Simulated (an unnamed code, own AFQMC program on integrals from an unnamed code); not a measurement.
# PtCO (triplet): quantum Monte Carlo beside coupled cluster, def2-SVP

How near does AFQMC come to the top of the ladder for PtCO (triplet)?

Method: def2-SVP, frozen cores; program: unnamed code, Gaussian basis, and an in-house AFQMC program on its integrals; all values are calculated.

Plan: PBE (unrestricted); r2SCAN (unrestricted); PBE0 (unrestricted); B3LYP (unrestricted); CCSD(T) on UHF; wB97M-V (unrestricted); B2PLYP (unrestricted); CCSDT(Q) on UHF; CCSD(T) on UHF; CCSD(T) on UHF; PBE (unrestricted); r2SCAN (unrestricted); PBE0 (unrestricted); B3LYP (unrestricted); wB97M-V (unrestricted); B2PLYP (unrestricted); Phaseless AFQMC, CISD trial on UHF; Phaseless AFQMC, single-determinant trial on UHF.

## 1. The system

The geometry is a PBE0/def2-TZVP stationary point (not a proven minimum). No spin-orbit coupling is included. Elements past krypton take def2 core potentials.

3 atoms, charge 0, spin multiplicity 3.

Atoms are counted from 1 here; the program's logs count them from 0.

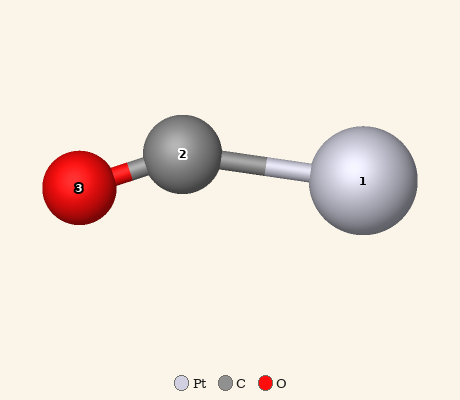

The structure; platinum light grey, carbon grey, oxygen red; atoms are numbered from 1 in the order of the file.

## 2. PBE (unrestricted)

in.yaml

```yaml
crystal:
  periodic: [false, false, false]
  atoms:
    - {symbol: Pt, position_ang: [0.000000, 0.047569, 1.631167]}
    - {symbol: C, position_ang: [0.000000, -0.206626, -0.275178]}
    - {symbol: O, position_ang: [0.000000, 0.159058, -1.355988]}
basis:
  gaussian: {orbitals: def2-SVP}
magnetization: {spin_polarized: true, initial_magnetization: 2}
hamiltonian: {xc: {name: PBE}}
output: {orbitals: {seedname: orbitals}}
```

On the command line:

```console
$ dft run in.yaml --threads 1 --pin off --events-out ev --progress --plain --max-ram 5632MiB --backend cpu
```

What it wrote:

```text
Functional definition: PBE
  name "PBE"
  cite "Perdew, Burke & Ernzerhof, Phys. Rev. Lett. 77, 3865 (1996) doi:10.1103/PhysRevLett.77.3865"
  parent pbe
  parameter kappa = 0.804
  parameter beta = 0.06672455060314922
  exchange = pbe_x(kappa = kappa, mu = beta*pi^2/3)
  correlation = pbe_c(beta = beta)
634 factors; their error is unknown
mean field evaluation 1: about -6320.5893 eV, gradient 3.1e1 eV
mean field evaluation 2: about -6262.5357 eV, gradient 1.1e2 eV
mean field evaluation 4: about -6324.5236 eV, gradient 1.3e1 eV
mean field evaluation 8: about -6325.3669 eV, gradient 2.5e-1 eV
mean field evaluation 16: about -6325.3370 eV, gradient 1.2e-3 eV
mean field evaluation 32: about -6325.1434 eV, gradient 3.2e-1 eV
mean field evaluation 64: about -6325.1388 eV, gradient 6.1e-6 eV
mean field evaluation 96: about -6323.2579 eV, gradient 3.2e0 eV
mean field -6325.33696786 eV, -232.4518461015 hartree, gradient 2.3e-5 eV, S^2 2.003514; 10 other end points of the search recorded, 0 dependent functions left out
reference -6325.33700271 eV, -232.4518473823 hartree; 17, 15 occupied and 43, 45 virtual orbitals, 634 factors
Total energy: -6325.33700271 eV, -232.4518473823 hartree
```

It took 9 s on 1 thread of AMD EPYC 7R13 (Zen 3), shared host; peak memory 0.72 GiB.

From the report: ⟨S²⟩ of the determinant 2.004 (pure triplet: 2.00).

## 3. r2SCAN (unrestricted)

Edit in.yaml of step 2 so:

```diff
@@ -9,3 +9,2 @@
 magnetization: {spin_polarized: true, initial_magnetization: 2}
-hamiltonian: {xc: {name: PBE}}
-output: {orbitals: {seedname: orbitals}}
+hamiltonian: {xc: {name: r2SCAN}}
```

The command is unchanged.

What it wrote (excerpt; [...] marks lines left out):

```text
Functional definition: r2SCAN
  name "r2SCAN"
  cite "Furness, Kaplan, Ning, Perdew & Sun, J. Phys. Chem. Lett. 11, 8208 (2020) doi:10.1021/acs.jpclett.0c02405"
  cite "Furness, Kaplan, Ning, Perdew & Sun, J. Phys. Chem. Lett. 11, 9248 (2020) doi:10.1021/acs.jpclett.0c03077"
  parent r2scan
[...]
634 factors; their error is unknown
[...]
mean field -6327.08734284 eV, -232.5161711954 hartree, gradient 6.0e-6 eV, S^2 2.007262; 11 other end points of the search recorded, 0 dependent functions left out
reference -6327.08735626 eV, -232.5161716886 hartree; 17, 15 occupied and 43, 45 virtual orbitals, 634 factors
Total energy: -6327.08735626 eV, -232.5161716886 hartree
```

It took 28 s on 1 thread of AMD EPYC 7R13 (Zen 3), shared host; peak memory 0.72 GiB.

From the report: ⟨S²⟩ of the determinant 2.007 (pure triplet: 2.00).

## 4. PBE0 (unrestricted)

Edit in.yaml of step 3 so:

```diff
@@ -9,2 +9,3 @@
 magnetization: {spin_polarized: true, initial_magnetization: 2}
-hamiltonian: {xc: {name: r2SCAN}}
+hamiltonian: {xc: {name: PBE0}}
+output: {orbitals: {seedname: orbitals}}
```

Same command.

What it wrote (excerpt; [...] marks lines left out):

```text
Functional definition: PBE0
  name "PBE0"
  cite "Adamo & Barone, J. Chem. Phys. 110, 6158 (1999) doi:10.1063/1.478522"
  cite "Perdew, Burke & Ernzerhof, Phys. Rev. Lett. 77, 3865 (1996) doi:10.1103/PhysRevLett.77.3865"
  parent pbe
[...]
600 factors; integrals over basis functions are off by at most 9.3e-4 eV
[...]
mean field -6323.59538726 eV, -232.3878441948 hartree, gradient 2.2e-5 eV, S^2 2.006420; 6 other end points of the search recorded, 0 dependent functions left out
reference -6323.59541277 eV, -232.3878451324 hartree; 17, 15 occupied and 43, 45 virtual orbitals, 600 factors
Total energy: -6323.59541277 eV, -232.3878451324 hartree
```

Wall time 4.7 s (1 thread of AMD EPYC 7R13 (Zen 3), shared host); peak memory 0.72 GiB.

From the report: ⟨S²⟩ of the determinant 2.006 (pure triplet: 2.00).

## 5. B3LYP (unrestricted)

Edit in.yaml of step 4 so:

```diff
@@ -9,3 +9,2 @@
 magnetization: {spin_polarized: true, initial_magnetization: 2}
-hamiltonian: {xc: {name: PBE0}}
-output: {orbitals: {seedname: orbitals}}
+hamiltonian: {xc: {name: B3LYP}}
```

Launched as before.

What it wrote (excerpt; [...] marks lines left out):

```text
Functional definition: B3LYP
  name "B3LYP"
  cite "Stephens, Devlin, Chabalowski & Frisch, J. Phys. Chem. 98, 11623 (1994) doi:10.1021/j100096a001"
  cite "Becke, Phys. Rev. A 38, 3098 (1988) doi:10.1103/PhysRevA.38.3098"
  cite "Lee, Yang & Parr, Phys. Rev. B 37, 785 (1988) doi:10.1103/PhysRevB.37.785"
  cite "Vosko, Wilk & Nusair, Can. J. Phys. 58, 1200 (1980) doi:10.1139/p80-159"
[...]
600 factors; integrals over basis functions are off by at most 9.3e-4 eV
[...]
mean field -6328.41204124 eV, -232.5648529637 hartree, gradient 2.8e-5 eV, S^2 2.004516; 6 other end points of the search recorded, 0 dependent functions left out
reference -6328.41221944 eV, -232.5648595126 hartree; 17, 15 occupied and 43, 45 virtual orbitals, 600 factors
Total energy: -6328.41221944 eV, -232.5648595126 hartree
```

Run time: 3.9 s. Hardware: 1 thread of AMD EPYC 7R13 (Zen 3), shared host; peak memory 0.72 GiB.

From the report: ⟨S²⟩ of the determinant 2.005 (pure triplet: 2.00).

## 6. CCSD(T) on UHF

Edit in.yaml of step 5 so:

```diff
@@ -9,2 +9,2 @@
 magnetization: {spin_polarized: true, initial_magnetization: 2}
-hamiltonian: {xc: {name: B3LYP}}
+correlation: {method: ccsd_t, electrons: outside_noble_gas, hamiltonian_folder: ham}
```

On the command line:

```console
$ dft run in.yaml --threads 1 --pin off --events-out ev --progress --plain --max-ram 16896MiB --backend cuda --devices 0, --max-vram 18GiB
```

What it wrote (excerpt; [...] marks lines left out):

```text
Functional definition: HF
  name "HF"
  cite "Fock, Z. Phys. 61, 126 (1930) doi:10.1007/BF01340294"
  parent pbe
[...]
600 factors; integrals over basis functions are off by at most 9.3e-4 eV
[...]
mean field -6286.52597461 eV, -231.0255684065 hartree, gradient 1.8e-6 eV, S^2 2.018403; 31 other end points of the search recorded, 0 dependent functions left out
determinant -6286.52597461 eV, -231.0255684065 hartree, with singles and doubles -6300.69353014 eV, -231.5462164693 hartree
determinant -6286.38837877 eV, -231.0205118525 hartree, with singles and doubles -6300.59812024 eV, -231.5427102200 hartree
determinant -6286.38833678 eV, -231.0205103097 hartree, with singles and doubles -6300.59821396 eV, -231.5427136640 hartree
determinant -6285.66024815 eV, -230.9937535460 hartree, with singles and doubles -6299.86540136 eV, -231.5157832979 hartree
[...]
determinant -6283.33080665 eV, -230.9081481500 hartree, with singles and doubles -6297.31449691 eV, -231.4220392885 hartree
determinant -6286.52597461 eV, -231.0255684065 hartree, with singles and doubles -6300.69808042 eV, -231.5463836889 hartree
determinant -6286.38837877 eV, -231.0205118525 hartree, with singles and doubles -6300.60210415 eV, -231.5428566261 hartree
determinant -6286.38833678 eV, -231.0205103097 hartree, with singles and doubles -6300.60113898 eV, -231.5428211568 hartree
6 core orbitals not correlated: weight in the atoms' cores, before any rotation towards them, 0.999 or more for the frozen orbitals, at most 0.000 for the correlated occupied ones
reference -6286.52597461 eV, -231.0255684065 hartree; 11, 9 occupied and 43, 45 virtual orbitals, 600 factors
second order -14.38842064 eV of doubles, -0.00000000 eV of singles
cycle   1  -14.17210510 eV  change    7.1e-7 eV  update   4.4e-6
perturbative correction -0.56651505 eV, -0.0208190439 hartree
Total energy: -6301.26459476 eV, -231.5672027068 hartree
```

Run time: 59 s. Hardware: 1 × NVIDIA H100 80GB HBM3 with 1 thread of AMD EPYC 7R13 (Zen 3), shared host; peak host memory 0.85 GiB.

From the report: ⟨S²⟩ of the determinant 2.018 (pure triplet: 2.00); correlation -14.7386 eV; T1 0.026; largest double amplitude 0.05.

This run also writes the integrals to the folder ham.

## 7. wB97M-V (unrestricted)

Edit in.yaml of step 6 so:

```diff
@@ -9,2 +9,3 @@
 magnetization: {spin_polarized: true, initial_magnetization: 2}
-correlation: {method: ccsd_t, electrons: outside_noble_gas, hamiltonian_folder: ham}
+hamiltonian: {xc: {name: wB97M-V}}
+output: {orbitals: {seedname: orbitals}}
```

On the command line:

```console
$ dft run in.yaml --threads 1 --pin off --events-out ev --progress --plain --max-ram 5632MiB --backend cpu
```

What it wrote (excerpt; [...] marks lines left out):

```text
Functional definition: wB97M-V
  name "wB97M-V"
  cite "Mardirossian & Head-Gordon, J. Chem. Phys. 144, 214110 (2016) doi:10.1063/1.4952647"
  cite "Becke, J. Chem. Phys. 107, 8554 (1997) doi:10.1063/1.475007"
  cite "Vydrov & Van Voorhis, J. Chem. Phys. 133, 244103 (2010) doi:10.1063/1.3521275"
  # Of w^i u^j: cxij and so on, Table III.
[...]
  gx(w, u) = 1 - cx + cx01*u + cx10*w
  gss(w, u) = css00 + css04*u^4 + css10*w + css20*w^2 + css43*w^4*u^3
  gos(w, u) = cos00 + cos10*w + (cos20 + cos21*u)*w^2 + (cos60 + cos61*u)*w^6
[...]
      + integral(e_c_pw_mod_opposite_spin*gos(b97_w_opposite, b97_u_opposite)) + vv10(b, c)
600 factors; integrals over basis functions are off by at most 9.3e-4 eV
132 factors; integrals over basis functions are off by at most 2.6e-5 eV
[...]
mean field -6323.74680099 eV, -232.3934085469 hartree, gradient 3.2e-5 eV, S^2 2.004894; 6 other end points of the search recorded, 0 dependent functions left out
reference -6323.74683490 eV, -232.3934097930 hartree; 17, 15 occupied and 43, 45 virtual orbitals, 600 factors
Total energy: -6323.74683490 eV, -232.3934097930 hartree
```

It took 18 s on 1 thread of AMD EPYC 7R13 (Zen 3), shared host; peak memory 0.72 GiB.

From the report: ⟨S²⟩ of the determinant 2.005 (pure triplet: 2.00).

## 8. B2PLYP (unrestricted)

Edit in.yaml of step 7 so:

```diff
@@ -9,3 +9,3 @@
 magnetization: {spin_polarized: true, initial_magnetization: 2}
-hamiltonian: {xc: {name: wB97M-V}}
-output: {orbitals: {seedname: orbitals}}
+hamiltonian: {xc: {name: B2PLYP}}
+correlation: {electrons: outside_noble_gas}
```

The command is unchanged.

What it wrote (excerpt; [...] marks lines left out):

```text
Functional definition: B2PLYP
  name "B2PLYP"
  cite "Grimme, J. Chem. Phys. 124, 034108 (2006) doi:10.1063/1.2148954"
  cite "Becke, Phys. Rev. A 38, 3098 (1988) doi:10.1103/PhysRevA.38.3098"
  cite "Lee, Yang & Parr, Phys. Rev. B 37, 785 (1988) doi:10.1103/PhysRevB.37.785"
[...]
600 factors; integrals over basis functions are off by at most 9.3e-4 eV
[...]
mean field -6312.99346117 eV, -231.9982305974 hartree, gradient 7.5e-6 eV, S^2 2.009743; 6 other end points of the search recorded, 0 dependent functions left out
6 core orbitals not correlated: weight in the atoms' cores, before any rotation towards them, 1.000 or more for the frozen orbitals, at most 0.000 for the correlated occupied ones
reference -6312.99357222 eV, -231.9982346783 hartree; 11, 9 occupied and 43, 45 virtual orbitals, 600 factors
second order -18.14970887 eV of doubles, -0.00000000 eV of singles
Total energy: -6317.89399361 eV, -232.1783218429 hartree
```

Run time: 6 s. Hardware: 1 thread of AMD EPYC 7R13 (Zen 3), shared host; peak memory 0.72 GiB.

From the report: ⟨S²⟩ of the determinant 2.010 (pure triplet: 2.00).

## 9. CCSDT(Q) on UHF

Edit in.yaml of step 8 so:

```diff
@@ -9,3 +9,2 @@
 magnetization: {spin_polarized: true, initial_magnetization: 2}
-hamiltonian: {xc: {name: B2PLYP}}
-correlation: {electrons: outside_noble_gas}
+correlation: {method: ccsdt_q, electrons: outside_noble_gas}
```

On the command line:

```console
$ dft run in.yaml --threads 1 --pin off --events-out ev --progress --plain --max-ram 16896MiB --backend cuda --devices 0, --max-vram 18GiB
```

What it wrote (excerpt; [...] marks lines left out):

```text
Functional definition: HF
  name "HF"
  cite "Fock, Z. Phys. 61, 126 (1930) doi:10.1007/BF01340294"
  parent pbe
[...]
1091 factors; integrals over basis functions are off by at most 1.7e-7 eV
[...]
mean field -6286.52603986 eV, -231.0255708046 hartree, gradient 1.8e-6 eV, S^2 2.018403; 31 other end points of the search recorded, 0 dependent functions left out
determinant -6286.52603986 eV, -231.0255708046 hartree, with singles and doubles -6300.69361754 eV, -231.5462196809 hartree
determinant -6286.38843845 eV, -231.0205140461 hartree, with singles and doubles -6300.59820141 eV, -231.5427132028 hartree
determinant -6286.38839619 eV, -231.0205124931 hartree, with singles and doubles -6300.59829485 eV, -231.5427166367 hartree
determinant -6285.66031020 eV, -230.9937558261 hartree, with singles and doubles -6299.86548805 eV, -231.5157864837 hartree
[...]
determinant -6286.52603986 eV, -231.0255708046 hartree, with singles and doubles -6300.69816794 eV, -231.5463869051 hartree
determinant -6286.38843845 eV, -231.0205140461 hartree, with singles and doubles -6300.60218581 eV, -231.5428596271 hartree
determinant -6286.38839619 eV, -231.0205124931 hartree, with singles and doubles -6300.60121999 eV, -231.5428241338 hartree
6 core orbitals not correlated: weight in the atoms' cores, before any rotation towards them, 0.999 or more for the frozen orbitals, at most 0.000 for the correlated occupied ones
reference -6286.52603986 eV, -231.0255708046 hartree; 11, 9 occupied and 43, 45 virtual orbitals, 1091 factors
second order -14.38846116 eV of doubles, -0.00000000 eV of singles
cycle   1  -13.51461147 eV  change    8.7e-1 eV  update   1.6e-1
[...]
cycle  11  -14.74640580 eV  change    1.6e-6 eV  update   1.5e-6
perturbative correction -0.05438762 eV, -0.0019987082 hartree
Total energy: -6301.32683329 eV, -231.5694899306 hartree
```

It took 83 s on 1 × NVIDIA H100 80GB HBM3 with 1 thread of AMD EPYC 7R13 (Zen 3), shared host; peak host memory 1.3 GiB.

From the report: ⟨S²⟩ of the determinant 2.018 (pure triplet: 2.00); correlation -14.8008 eV; T1 0.026; largest double amplitude 0.06.

## 10. CCSD(T) on UHF

Edit in.yaml of step 9 so:

```diff
@@ -7,4 +7,4 @@
 basis:
-  gaussian: {orbitals: def2-SVP}
+  gaussian: {orbitals: def2-TZVPP}
 magnetization: {spin_polarized: true, initial_magnetization: 2}
-correlation: {method: ccsdt_q, electrons: outside_noble_gas}
+correlation: {method: ccsd_t, electrons: outside_noble_gas}
```

Launched as before.

What it wrote (excerpt; [...] marks lines left out):

```text
Functional definition: HF
  name "HF"
  cite "Fock, Z. Phys. 61, 126 (1930) doi:10.1007/BF01340294"
  parent pbe
[...]
800 factors; integrals over basis functions are off by at most 9.8e-4 eV
[...]
mean field -6290.65857632 eV, -231.1774387184 hartree, gradient 2.8e-6 eV, S^2 2.021780; 32 other end points of the search recorded, 0 dependent functions left out
determinant -6290.65857632 eV, -231.1774387184 hartree, with singles and doubles -6309.11126966 eV, -231.8555626908 hartree
determinant -6290.47909761 eV, -231.1708429975 hartree, with singles and doubles -6308.95026971 eV, -231.8496460519 hartree
determinant -6290.47894136 eV, -231.1708372553 hartree, with singles and doubles -6308.95002037 eV, -231.8496368887 hartree
determinant -6289.81263920 eV, -231.1463511024 hartree, with singles and doubles -6308.27018660 eV, -231.8246534583 hartree
[...]
determinant -6287.50929456 eV, -231.0617047481 hartree, with singles and doubles -6305.83313257 eV, -231.7350933748 hartree
determinant -6290.65857632 eV, -231.1774387184 hartree, with singles and doubles -6309.04658314 eV, -231.8531855051 hartree
determinant -6290.47909761 eV, -231.1708429975 hartree, with singles and doubles -6308.87158090 eV, -231.8467542913 hartree
determinant -6290.47894136 eV, -231.1708372553 hartree, with singles and doubles -6308.87183093 eV, -231.8467634797 hartree
6 core orbitals not correlated: weight in the atoms' cores, before any rotation towards them, 0.999 or more for the frozen orbitals, at most 0.000 for the correlated occupied ones
reference -6290.65857632 eV, -231.1774387184 hartree; 11, 9 occupied and 101, 103 virtual orbitals, 800 factors
second order -19.14081182 eV of doubles, -0.00000000 eV of singles
cycle   1  -18.38800940 eV  change   -2.6e-6 eV  update   4.0e-6
perturbative correction -0.97753888 eV, -0.0359238911 hartree
Total energy: -6310.02412460 eV, -231.8891094910 hartree
```

Run time: 67 s. Hardware: 1 × NVIDIA H100 80GB HBM3 with 1 thread of AMD EPYC 7R13 (Zen 3), shared host; peak host memory 0.99 GiB.

From the report: ⟨S²⟩ of the determinant 2.022 (pure triplet: 2.00); correlation -19.3655 eV; T1 0.026; largest double amplitude 0.04.

## 11. CCSD(T) on UHF

Edit in.yaml of step 10 so:

```diff
@@ -7,3 +7,3 @@
 basis:
-  gaussian: {orbitals: def2-TZVPP}
+  gaussian: {orbitals: "def2-QZVPP.json"}
 magnetization: {spin_polarized: true, initial_magnetization: 2}
```

The command is unchanged.

What it wrote (excerpt; [...] marks lines left out):

```text
Functional definition: HF
  name "HF"
  cite "Fock, Z. Phys. 61, 126 (1930) doi:10.1007/BF01340294"
  parent pbe
[...]
1316 factors; integrals over basis functions are off by at most 7.6e-4 eV
[...]
mean field -6290.83324002 eV, -231.1838574908 hartree, gradient 3.7e-6 eV, S^2 2.024488; 33 other end points of the search recorded, 0 dependent functions left out
determinant -6290.83324002 eV, -231.1838574908 hartree, with singles and doubles -6310.54812258 eV, -231.9083660618 hartree
determinant -6290.65481729 eV, -231.1773005765 hartree, with singles and doubles -6310.39059093 eV, -231.9025768802 hartree
determinant -6290.65460216 eV, -231.1772926704 hartree, with singles and doubles -6310.38926578 eV, -231.9025281821 hartree
determinant -6289.99209212 eV, -231.1529458757 hartree, with singles and doubles -6309.71754321 eV, -231.8778428330 hartree
[...]
determinant -6287.69910916 eV, -231.0686803060 hartree, with singles and doubles -6307.23902462 eV, -231.7867589545 hartree
determinant -6290.83324002 eV, -231.1838574908 hartree, with singles and doubles -6310.33095274 eV, -231.9003852173 hartree
determinant -6290.65481729 eV, -231.1773005765 hartree, with singles and doubles -6310.16546032 eV, -231.8943034831 hartree
determinant -6290.65460216 eV, -231.1772926704 hartree, with singles and doubles -6310.16573163 eV, -231.8943134535 hartree
6 core orbitals not correlated: weight in the atoms' cores, before any rotation towards them, 0.999 or more for the frozen orbitals, at most 0.000 for the correlated occupied ones
reference -6290.83324002 eV, -231.1838574908 hartree; 11, 9 occupied and 185, 187 virtual orbitals, 1316 factors
second order -20.45243028 eV of doubles, -0.00000000 eV of singles
cycle   1  -19.49770892 eV  change    3.8e-6 eV  update   7.0e-6
perturbative correction -1.11985395 eV, -0.0411538735 hartree
Total energy: -6311.45080289 eV, -231.9415389512 hartree
```

Run time: 1.8 min. Hardware: 1 × NVIDIA H100 80GB HBM3 with 1 thread of AMD EPYC 7R13 (Zen 3), shared host; peak host memory 1.4 GiB.

From the report: ⟨S²⟩ of the determinant 2.024 (pure triplet: 2.00); correlation -20.6176 eV; T1 0.027; largest double amplitude 0.04.

## 12. PBE (unrestricted)

Edit in.yaml of step 11 so:

```diff
@@ -7,4 +7,5 @@
 basis:
-  gaussian: {orbitals: "def2-QZVPP.json"}
+  gaussian: {orbitals: def2-TZVP}
 magnetization: {spin_polarized: true, initial_magnetization: 2}
-correlation: {method: ccsd_t, electrons: outside_noble_gas}
+hamiltonian: {xc: {name: PBE}}
+output: {orbitals: {seedname: orbitals}}
```

On the command line:

```console
$ dft run in.yaml --threads 1 --pin off --events-out ev --progress --plain --max-ram 5632MiB --backend cpu
```

What it wrote:

```text
Functional definition: PBE
  name "PBE"
  cite "Perdew, Burke & Ernzerhof, Phys. Rev. Lett. 77, 3865 (1996) doi:10.1103/PhysRevLett.77.3865"
  parent pbe
  parameter kappa = 0.804
  parameter beta = 0.06672455060314922
  exchange = pbe_x(kappa = kappa, mu = beta*pi^2/3)
  correlation = pbe_c(beta = beta)
727 factors; their error is unknown
mean field evaluation 1: about -6320.8096 eV, gradient 4.4e1 eV
mean field evaluation 2: about -6164.6380 eV, gradient 1.7e2 eV
mean field evaluation 4: about -6325.4135 eV, gradient 3.2e1 eV
mean field evaluation 8: about -6329.2007 eV, gradient 7.6e-1 eV
mean field evaluation 16: about -6329.1958 eV, gradient 5.4e-4 eV
mean field evaluation 32: about -6328.9765 eV, gradient 1.2e-5 eV
mean field evaluation 64: about -6329.1193 eV, gradient 1.1e0 eV
mean field evaluation 96: about -6329.0046 eV, gradient 1.9e0 eV
mean field -6329.19584046 eV, -232.5936570539 hartree, gradient 2.2e-5 eV, S^2 2.004232; 10 other end points of the search recorded, 0 dependent functions left out
reference -6329.19587463 eV, -232.5936583095 hartree; 17, 15 occupied and 85, 87 virtual orbitals, 727 factors
Total energy: -6329.19587463 eV, -232.5936583095 hartree
```

Run time: 12 s. Hardware: 1 thread of AMD EPYC 7R13 (Zen 3), shared host; peak memory 0.72 GiB.

From the report: ⟨S²⟩ of the determinant 2.004 (pure triplet: 2.00).

(Continued in part 2 of 2.)
